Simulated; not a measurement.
# Spin-resolved density of states of VSe₂

VSe₂, trigonal, space group P3̄m1 (No. 164), with a = 3.355 Å and c = 6.134 Å. Calculated with the LDA functional (a plane-wave cutoff of 420 eV and 12 × 12 × 6 k-points); the density of states was taken on 12 × 12 × 8 k-points. Moments: V 0.4 μB, on a single atom of the cell; whether another order lies lower isn't shown here. The curves are smoothed (Gaussian, σ = 0.1 eV).

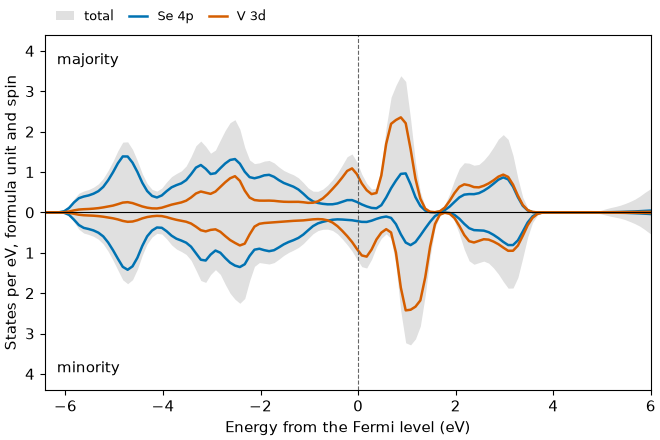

The net spin moment, the surplus of filled majority states, is 0.38 μB per formula unit. At the Fermi level the two spins have 1.2 (majority) and 1.2 (minority) states per eV and formula unit. Averaged over filled and empty states, the V 3d states of the two spins are centred at −0.21 and 0.10 eV, an exchange splitting of 0.31 eV. A measurement may find a gap here, which a calculation loses easily through its functional, its magnetic order or a cell that keeps atoms alike.

The run (SCF, fields at the nuclei and DOS, LDA, spin-polarised, VSe2, 3 atoms, k-mesh 12×12×6, cutoff 420 eV, dense mesh 12×12×8) took 9.6 s on 4 threads of Intel Xeon Platinum 8488C (Sapphire Rapids), shared host.
